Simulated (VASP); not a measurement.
# Single-point calculation of GaAs (part 1 of 3)

GaAs (defect cell, 36 atoms in the cell), computed with Kohn-Sham DFT of a periodic cell, LDA, VASP PAW LDA potentials, recommended, no spin polarisation (VASP 6.6.1).

The structure derives from an entry of the Crystallography Open Database. It belongs to a series of runs on one base structure; here: grid = ENCUT=400 dk=0.45 cell=3x3x2 ISMEAR=0 SIGMA=0.05 LREAL=Auto EDIFF=1e-06.

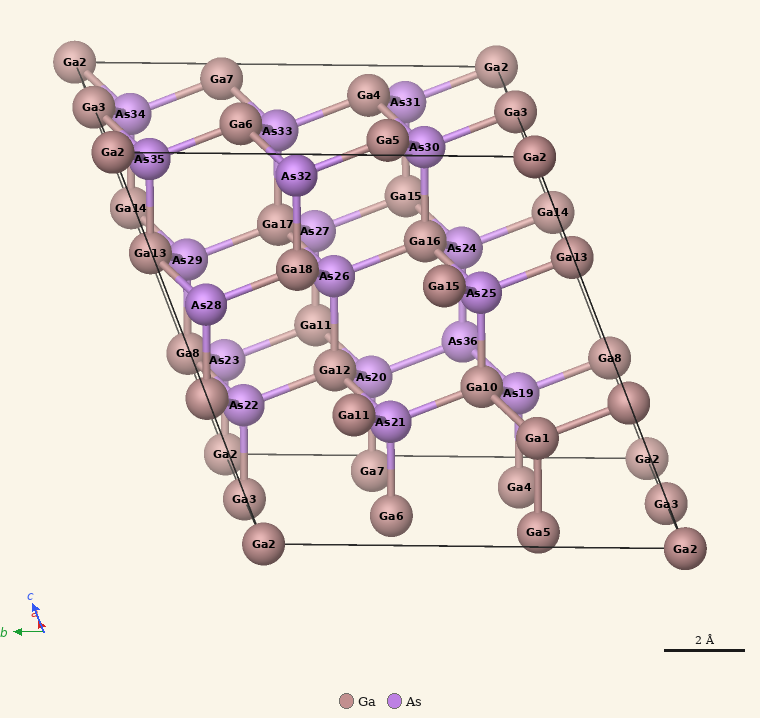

Fig. 1: The input geometry (ball-and-stick view of the reduced cell, seen at an oblique angle; atoms are numbered from 1 in the order of the input). An atom can appear more than once, as a periodic image.

**INCAR**
```
PREC = Accurate ; ENCUT = 400
EDIFF = 1E-6 ; ISMEAR = 0
SIGMA = 0.05 ; LREAL = Auto
LASPH = True ; NELM = 120
ALGO = Fast ; ISIF = 2
LWAVE = False ; LCHARG = False
GGA = CA ; NBANDS = 174
NCORE = 1 ; KPAR = 2
```

**KPOINTS**
```
Automatic mesh
0
Gamma
  2 2 3
```

**POSCAR**
```
GaAs
1.0
    0.0000000000      8.4805500000      8.4805500000
    8.4805500000      0.0000000000      8.4805500000
    5.6537000000      5.6537000000      0.0000000000
Ga As
18 18
Direct
    0.2500000000      0.2500000000      0.3750000000
    0.0000000000      0.0000000000      0.0000000000
    0.0000000000      0.0000000000      0.5000000000
    0.0000000000      0.3333333333      0.0000000000
    0.0000000000      0.3333333333      0.5000000000
    0.0000000000      0.6666666667      0.0000000000
    0.0000000000      0.6666666667      0.5000000000
    0.3333333333      0.0000000000      0.0000000000
    0.3333333333      0.0000000000      0.5000000000
    0.3333333333      0.3333333333      0.0000000000
    0.3333333333      0.6666666667      0.0000000000
    0.3333333333      0.6666666667      0.5000000000
    0.6666666667      0.0000000000      0.0000000000
    0.6666666667      0.0000000000      0.5000000000
    0.6666666667      0.3333333333      0.0000000000
    0.6666666667      0.3333333333      0.5000000000
    0.6666666667      0.6666666667      0.0000000000
    0.6666666667      0.6666666667      0.5000000000
    0.2500000000      0.2500000000      0.8750000000
    0.2500000000      0.5833333333      0.3750000000
    0.2500000000      0.5833333333      0.8750000000
    0.2500000000      0.9166666667      0.3750000000
    0.2500000000      0.9166666667      0.8750000000
    0.5833333333      0.2500000000      0.3750000000
    0.5833333333      0.2500000000      0.8750000000
    0.5833333333      0.5833333333      0.3750000000
    0.5833333333      0.5833333333      0.8750000000
    0.5833333333      0.9166666667      0.3750000000
    0.5833333333      0.9166666667      0.8750000000
    0.9166666667      0.2500000000      0.3750000000
    0.9166666667      0.2500000000      0.8750000000
    0.9166666667      0.5833333333      0.3750000000
    0.9166666667      0.5833333333      0.8750000000
    0.9166666667      0.9166666667      0.3750000000
    0.9166666667      0.9166666667      0.8750000000
    0.3333333333      0.3333333333      0.5000000000
```

Machine: 4 threads of Intel Xeon (Granite Rapids), 192 GiB of memory available, shared host.

Launch command:
```bash
cat potpaw_LDA.64/Ga_d/POTCAR potpaw_LDA.64/As/POTCAR > POTCAR
mpirun -np 4 vasp_std > vasp.out
```

**OSZICAR**
```
N       E                     dE             d eps       ncg     rms          rms(c)
DAV:   1     0.393637794410E+04    0.39364E+04   -0.11586E+05  2144   0.228E+03
DAV:   2     0.731805454087E+03   -0.32046E+04   -0.31671E+04  2232   0.677E+02
DAV:   3    -0.687382925029E+02   -0.80054E+03   -0.77555E+03  2432   0.224E+02
DAV:   4    -0.169271991165E+03   -0.10053E+03   -0.99315E+02  2520   0.725E+01
DAV:   5    -0.174681908606E+03   -0.54099E+01   -0.53767E+01  2752   0.183E+01    0.136E+01
RMM:   6    -0.171297052719E+03    0.33849E+01   -0.70312E+00  2790   0.767E+00    0.758E+00
RMM:   7    -0.170679260183E+03    0.61779E+00   -0.70883E+00  2766   0.431E+00    0.182E+00
RMM:   8    -0.170596419973E+03    0.82840E-01   -0.81643E-01  2725   0.267E+00    0.832E-01
RMM:   9    -0.170604389140E+03   -0.79692E-02   -0.27024E-01  3300   0.116E+00    0.437E-01
RMM:  10    -0.170610355396E+03   -0.59663E-02   -0.82792E-02  2930   0.639E-01    0.255E-01
RMM:  11    -0.170614270588E+03   -0.39152E-02   -0.52142E-02  2764   0.402E-01    0.128E-01
RMM:  12    -0.170614481260E+03   -0.21067E-03   -0.23840E-02  2830   0.257E-01    0.666E-02
RMM:  13    -0.170615807048E+03   -0.13258E-02   -0.13499E-02  3325   0.119E-01    0.349E-02
RMM:  14    -0.170616408759E+03   -0.60171E-03   -0.70139E-03  2709   0.673E-02    0.102E-02
RMM:  15    -0.170616888890E+03   -0.48013E-03   -0.48020E-03  3297   0.381E-02    0.158E-02
RMM:  16    -0.170617184982E+03   -0.29609E-03   -0.30824E-03  2351   0.233E-02    0.759E-03
RMM:  17    -0.170617408163E+03   -0.22318E-03   -0.22706E-03  2167   0.176E-02    0.325E-03
RMM:  18    -0.170617565746E+03   -0.15758E-03   -0.15763E-03  2068   0.128E-02    0.262E-03
RMM:  19    -0.170617680440E+03   -0.11469E-03   -0.11454E-03  1949   0.973E-03    0.238E-03
RMM:  20    -0.170617765542E+03   -0.85102E-04   -0.85236E-04  1690   0.705E-03    0.181E-03
RMM:  21    -0.170617826106E+03   -0.60564E-04   -0.60531E-04  1590   0.553E-03    0.183E-03
RMM:  22    -0.170617873583E+03   -0.47477E-04   -0.47412E-04  1525   0.409E-03    0.227E-03
RMM:  23    -0.170617906414E+03   -0.32831E-04   -0.32938E-04  1418   0.343E-03    0.205E-03
RMM:  24    -0.170617932849E+03   -0.26435E-04   -0.26574E-04  1309   0.298E-03    0.180E-03
RMM:  25    -0.170617950984E+03   -0.18135E-04   -0.18243E-04  1196   0.281E-03    0.148E-03
RMM:  26    -0.170617965946E+03   -0.14963E-04   -0.15018E-04  1130   0.243E-03    0.145E-03
RMM:  27    -0.170617976167E+03   -0.10221E-04   -0.10211E-04   890   0.208E-03    0.171E-03
RMM:  28    -0.170617984624E+03   -0.84568E-05   -0.85288E-05   820   0.162E-03    0.148E-03
RMM:  29    -0.170617990312E+03   -0.56885E-05   -0.57478E-05   930   0.170E-03    0.122E-03
RMM:  30    -0.170617995135E+03   -0.48226E-05   -0.48448E-05   798   0.144E-03    0.119E-03
RMM:  31    -0.170617998379E+03   -0.32441E-05   -0.32539E-05   626   0.129E-03    0.124E-03
RMM:  32    -0.170618001105E+03   -0.27255E-05   -0.27538E-05   731   0.116E-03    0.110E-03
RMM:  33    -0.170618002945E+03   -0.18408E-05   -0.18489E-05   598   0.116E-03    0.114E-03
RMM:  34    -0.170618004505E+03   -0.15599E-05   -0.15647E-05   503   0.944E-04    0.119E-03
RMM:  35    -0.170618005541E+03   -0.10354E-05   -0.10525E-05   607   0.970E-04    0.109E-03
RMM:  36    -0.170618006403E+03   -0.86256E-06   -0.89594E-06  1001   0.106E-03
   1 F= -.17061801E+03 E0= -.17061688E+03  d E =-.226013E-02
```

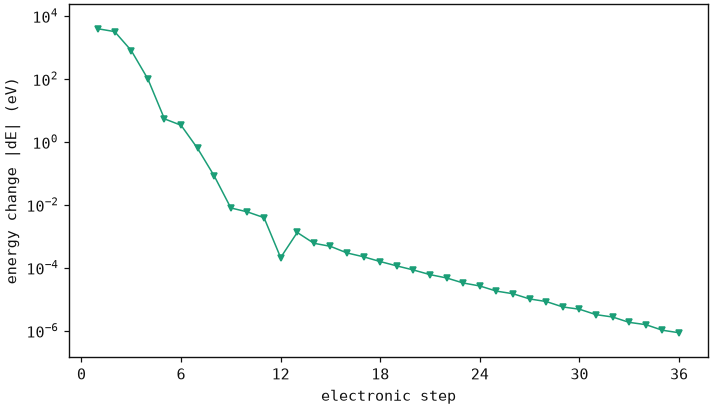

Fig. 2: Convergence of the self-consistent field: energy change |dE| against the electronic step. It takes 36 electronic steps.

**Parts of OUTCAR**
```
PREC = Accurate
   ENCUT = 400
   EDIFF = 1E-6
   ISMEAR = 0
   LREAL = Auto
   LASPH = True
   NELM = 120
   ISIF = 2
   GGA = CA

 Found      6 irreducible k-points:

 Following reciprocal coordinates:
            Coordinates               Weight
  0.000000  0.000000  0.000000      1.000000
  0.500000  0.000000  0.000000      2.000000
  0.500000  0.500000  0.000000      1.000000
  0.000000  0.000000  0.333333      2.000000
  0.500000  0.000000  0.333333      4.000000
  0.500000  0.500000  0.333333      2.000000
   k-points           NKPTS =      6   k-points in BZ     NKDIM =      6   number of bands    NBANDS=    174
   number of dos      NEDOS =    301   number of ions     NIONS =     36
   total plane-waves  NPLWV = 345600
   dimension x,y,z NGX =    80 NGY =   80 NGZ =   54
   dimension x,y,z NGXF=   160 NGYF=  160 NGZF=  108
   ions per type =              18  18
   NGX,Y,Z   is equivalent  to a cutoff of  11.09, 11.09, 11.23 a.u.
   NGXF,Y,Z  is equivalent  to a cutoff of  22.18, 22.18, 22.46 a.u.
 SYSTEM =  unknown system
   PREC   = accura    normal or accurate (medium, high low for compatibility)
   ISTART =      0    job   : 0-new  1-cont  2-samecut
   ICHARG =      2    charge: 1-file 2-atom 10-const
   ISPIN  =      1    spin polarized calculation?
   LNONCOLLINEAR =      F non collinear calculations
   LSORBIT =      F    spin-orbit coupling
   LASPH  =      T    aspherical Exc in radial PAW
   ENCUT  =  400.0 eV  29.40 Ry    5.42 a.u.  19.56 19.56 13.04*2*pi/ulx,y,z
   NELM   =    120;   NELMIN=  2; NELMDL= -5     # of ELM steps
   EDIFF  = 0.1E-05   stopping-criterion for ELM
   LREAL  =      T    real-space projection
   EDIFFG = 0.1E-04   stopping-criterion for IOM
   NSW    =      0    number of steps for IOM
   IBRION =     -1    ionic relax: 0-MD 1-quasi-New 2-CG
   NFREE  =      0    steps in history (QN), initial steepest desc. (CG)
   ISIF   =      2    stress and relaxation
   ISYM   =      2    0-nonsym 1-usesym 2-fastsym
   POTIM  = 0.5000    time-step for ionic-motion
   TEBEG  =    0.0;   TEEND  =   0.0 temperature during run
   PSTRESS=    0.0 pullay stress
   NELECT =     324.0000    total number of electrons
   NUPDOWN=      -1.0000    fix difference up-down
   EMIN   =  10.00;   EMAX   =-10.00  energy-range for DOS
   EFERMI =   0.00;   METHOD = LEGACY
   ISMEAR =     0;   SIGMA  =   0.05  broadening in eV -4-tet -1-fermi 0-gaus
   EFERMI_NEDOS =   21; number of points for ismear=-14 and -15
   IALGO  =     68    algorithm
   IMIX   =      4    mixing-type and parameters
     AMIX     =   0.40;   BMIX     =  1.00
     AMIX_MAG =   1.60;   BMIX_MAG =  1.00
  volume/ion in A,a.u.               =      22.59       152.44
  Fermi-wavevector in a.u.,A,eV,Ry     =   1.204628  2.276417 19.743799  1.451128
  Thomas-Fermi vector in A             =   2.340347
   LORBIT       =      0    0 simple, 1 ext, 2 COOP (PROOUT), +10 PAW based schemes
   GGA     = CA    functional components
   LHFCALC =     F    Hartree Fock is set to
   AEXX    =    0.0000 exact exchange contribution
   IVDW    =     0    specifies the selected vdW correction
   LEPSILON=     F    determine dielectric tensor
   LRPA    =     F    only Hartree local field effects (RPA)
 non-spin polarized calculation
 RMM-DIIS sequential band-by-band and
 Gauss-broadening in eV      SIGMA  =   0.05
  energy-cutoff  :      400.00
  volume of cell :      813.23
 maximum number of plane-waves:     14837
 NGX is ok and might be reduce to    80
   NGX = 39   NGY = 39   NGZ = 27

 number of electron     324.0000023 magnetization

 Free energy of the ion-electron system (eV)
  ---------------------------------------------------
  ext. energy  EPLUGINS =         0.00000000
  ---------------------------------------------------
  free energy    TOTEN  =      -170.61800640 eV

  energy without entropy =     -170.61574627  energy(sigma->0) =     -170.61687634

 E-fermi :   4.1649     XC(G=0):  -9.9136     alpha+bet : -9.7709

 val. band max:        4.0925107425   @ k =   0.5000   0.5000   0.3333
 cond. band min:       4.2274176936   @ k =   0.0000   0.0000   0.3333
 fundamental gap:      0.1349069511
 Fermi energy:         4.1648786303

 k-point     1 :       0.0000    0.0000    0.0000
  band No.  band energies     occupation
      1     -11.3051      2.00000
      2     -11.2875      2.00000
      3     -11.2870      2.00000
      4     -11.2707      2.00000
      5     -11.2654      2.00000
      6     -11.2573      2.00000
      7     -11.2451      2.00000
      8     -11.2340      2.00000
      9     -11.2313      2.00000
     10     -11.2297      2.00000
     11     -11.2191      2.00000
     12     -11.2190      2.00000
     13     -11.2170      2.00000
     14     -11.2116      2.00000
     15     -11.2060      2.00000
     16     -11.1921      2.00000
     17     -11.1881      2.00000
     18     -11.1853      2.00000
     19     -11.1809      2.00000
     20     -11.1695      2.00000
     21     -11.1669      2.00000
     22     -11.1655      2.00000
     23     -11.1654      2.00000
     24     -11.1598      2.00000
     25     -11.1503      2.00000
     26     -11.1473      2.00000
     27     -11.1445      2.00000
     28     -11.1418      2.00000
     29     -11.1403      2.00000
     30     -11.1379      2.00000
     31     -11.1333      2.00000
     32     -11.1320      2.00000
     33     -11.1295      2.00000
     34     -11.1256      2.00000
     35     -11.1242      2.00000
     36     -11.1225      2.00000
     37     -11.1193      2.00000
     38     -11.1119      2.00000
     39     -11.1091      2.00000
     40     -11.1080      2.00000
     41     -11.1050      2.00000
     42     -11.1030      2.00000
     43     -11.0952      2.00000
     44     -11.0946      2.00000
     45     -11.0911      2.00000
     46     -11.0894      2.00000
     47     -11.0861      2.00000
     48     -11.0855      2.00000
     49     -11.0810      2.00000
     50     -11.0797      2.00000
     51     -11.0778      2.00000
     52     -11.0754      2.00000
     53     -11.0744      2.00000
     54     -11.0712      2.00000
     55     -11.0684      2.00000
     56     -11.0670      2.00000
     57     -11.0659      2.00000
     58     -11.0407      2.00000
     59     -11.0383      2.00000
     60     -11.0373      2.00000
     61     -11.0354      2.00000
     62     -11.0298      2.00000
     63     -11.0284      2.00000
     64     -11.0261      2.00000
     65     -11.0150      2.00000
     66     -11.0146      2.00000
     67     -11.0107      2.00000
     68     -11.0099      2.00000
     69     -10.9767      2.00000
     70     -10.9670      2.00000
     71     -10.7500      2.00000
     72     -10.7383      2.00000
     73     -10.7325      2.00000
     74     -10.7161      2.00000
     75     -10.6931      2.00000
     76     -10.6875      2.00000
     77     -10.6859      2.00000
     78     -10.6818      2.00000
     79     -10.6760      2.00000
     80     -10.6448      2.00000
     81     -10.6398      2.00000
     82     -10.6088      2.00000
     83     -10.5988      2.00000
     84     -10.5928      2.00000
     85     -10.5794      2.00000
     86     -10.2923      2.00000
     87     -10.1516      2.00000
     88     -10.1509      2.00000
     89     -10.0624      2.00000
     90     -10.0605      2.00000
     91      -9.5161      2.00000
     92      -8.5592      2.00000
     93      -8.0315      2.00000
     94      -7.8688      2.00000
     95      -7.7568      2.00000
     96      -7.6644      2.00000
     97      -7.4833      2.00000
     98      -7.2807      2.00000
     99      -7.2328      2.00000
    100      -7.0200      2.00000
    101      -6.9807      2.00000
    102      -6.8454      2.00000
    103      -6.8068      2.00000
    104      -6.6762      2.00000
    105      -6.6670      2.00000
    106      -6.6063      2.00000
    107      -6.5874      2.00000
    108      -5.6752      2.00000
    109      -3.4075      2.00000
    110      -2.9066      2.00000
    111      -2.7809      2.00000
    112      -2.7675      2.00000
    113      -2.7278      2.00000
    114      -2.7092      2.00000
    115      -2.5772      2.00000
    116      -2.5431      2.00000
    117      -2.4870      2.00000
    118      -2.3216      2.00000
    119      -2.1621      2.00000
    120      -1.8283      2.00000
    121      -1.6909      2.00000
    122      -1.6062      2.00000
    123      -1.5727      2.00000
    124      -1.4637      2.00000
    125      -1.1970      2.00000
    126      -0.5096      2.00000
    127      -0.4453      2.00000
    128       0.0290      2.00000
    129       0.0751      2.00000
    130       0.3028      2.00000
    131       0.3676      2.00000
    132       0.5025      2.00000
    133       0.6088      2.00000
    134       0.7816      2.00000
    135       0.9330      2.00000
    136       1.1044      2.00000
    137       1.1871      2.00000
    138       1.3275      2.00000
    139       1.3365      2.00000
    140       1.3988      2.00000
    141       1.4517      2.00000
    142       1.5143      2.00000
    143       1.5758      2.00000
    144       1.6756      2.00000
    145       1.7663      2.00000
    146       1.8314      2.00000
    147       1.9799      2.00000
    148       2.3108      2.00000
    149       2.6243      2.00000
    150       2.6415      2.00000
    151       2.7437      2.00000
    152       2.8010      2.00000
    153       2.8094      2.00000
    154       2.8514      2.00000
    155       2.8740      2.00000
    156       2.9243      2.00000
    157       2.9265      2.00000
    158       3.3490      2.00000
    159       3.3528      2.00000
    160       3.7738      2.00000
    161       3.8945      2.00000
    162       4.0687      1.99350
    163       4.2556      0.01027
    164       4.3957      0.00000
    165       4.6668      0.00000
    166       4.7867      0.00000
    167       4.8921      0.00000
    168       4.9043      0.00000
    169       5.1373      0.00000
    170       5.3034      0.00000
    171       5.4621      0.00000
    172       5.4928      0.00000
    173       5.5904      0.00000
    174       5.8049      0.00000

 k-point     2 :       0.5000    0.0000    0.0000
  band No.  band energies     occupation
      1     -11.3001      2.00000
      2     -11.2966      2.00000
      3     -11.2831      2.00000
      4     -11.2751      2.00000
      5     -11.2625      2.00000
      6     -11.2568      2.00000
      7     -11.2467      2.00000
      8     -11.2324      2.00000
      9     -11.2303      2.00000
     10     -11.2285      2.00000
     11     -11.2216      2.00000
     12     -11.2197      2.00000
     13     -11.2130      2.00000
     14     -11.2089      2.00000
     15     -11.2066      2.00000
     16     -11.1950      2.00000
     17     -11.1891      2.00000
     18     -11.1844      2.00000
     19     -11.1790      2.00000
     20     -11.1696      2.00000
     21     -11.1678      2.00000
     22     -11.1659      2.00000
     23     -11.1646      2.00000
     24     -11.1605      2.00000
     25     -11.1516      2.00000
     26     -11.1465      2.00000
     27     -11.1429      2.00000
     28     -11.1411      2.00000
     29     -11.1400      2.00000
     30     -11.1388      2.00000
     31     -11.1329      2.00000
     32     -11.1325      2.00000
     33     -11.1287      2.00000
     34     -11.1254      2.00000
     35     -11.1228      2.00000
     36     -11.1223      2.00000
     37     -11.1206      2.00000
     38     -11.1134      2.00000
     39     -11.1105      2.00000
     40     -11.1068      2.00000
     41     -11.1053      2.00000
     42     -11.1048      2.00000
     43     -11.0963      2.00000
     44     -11.0949      2.00000
     45     -11.0905      2.00000
     46     -11.0893      2.00000
     47     -11.0868      2.00000
     48     -11.0847      2.00000
```
